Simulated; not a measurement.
# Spin-resolved density of states of FeC₂N₂S₂

FeC₂N₂S₂ (space group C2/m, No. 12), with a = 10.630 Å, b = 3.742 Å, c = 6.168 Å and β = 105.0°. A PBE calculation by the program (a plane-wave cutoff of 420 eV and 8 × 8 × 4 k-points); the density of states was taken on 12 × 12 × 8 k-points. Moments: Fe 3.2 μB, on a single atom of the cell. Other orders can lie lower.

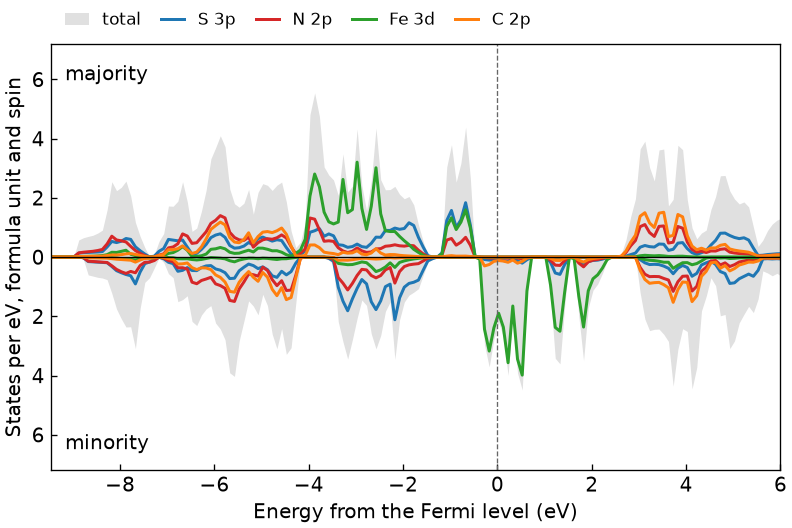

Filled majority states outnumber filled minority ones by 4.00 per formula unit: that is the net spin moment in μB. Only minority states cross the Fermi level; the other spin has a gap of about 3.1 eV there, so the calculation gives a half-metal. Averaged over filled and empty states, the Fe 3d states of the two spins are centred at −3.1 and 0.3 eV, an exchange splitting of 3.4 eV. Another magnetic order would change the states at the Fermi level.

Measured cost: 92 s on 2 threads of Arm Neoverse V2, shared host (SCF, bands and DOS, PBE, spin-polarised, FeC2S2N2, 7 atoms, k-mesh 8×8×4, cutoff 420 eV, dense mesh 12×12×8).
